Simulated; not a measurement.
# Bands of InSe along high-symmetry lines, by element

A single layer of InSe with a hexagonal cell, 5.5 Å from its lowest to its highest nuclei; a = 4.000 Å in the plane. Computed with PBE and spin–orbit coupling (a plane-wave cutoff of 420 eV and 12 × 12 × 1 k-points). The size of the dots shows how much of each state lies on each element, as shares of the weight projected on atoms.

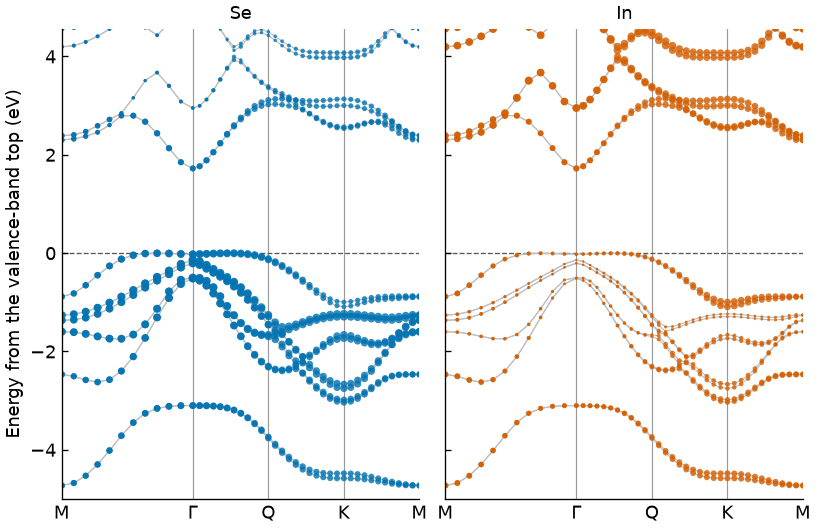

At the valence-band top, between Q and Γ (about 45 % of the way from Q), 78 % of the weight lies on Se and 22 % on In. At the conduction-band bottom, at Γ, 51 % of the weight lies on In and 49 % on Se. Along this path the valence-band top lies between Q and Γ (about 45 % of the way from Q) and the conduction-band bottom at Γ. The gap between them is 1.72 eV and indirect; the smallest vertical gap is 1.75 eV, at Γ. Another maximum, between Γ and M (about 27 % of the way from Γ), lies only 5 meV lower. PBE as a rule gives too small a gap, so the measured one is probably larger.

Cost of the run (SCF, fields at the nuclei and bands, PBE, spin-orbit, InSe, 4 atoms, k-mesh 12×12×1, cutoff 420 eV): 3.4 min of wall time on 4 threads of Arm Neoverse N1, shared host.
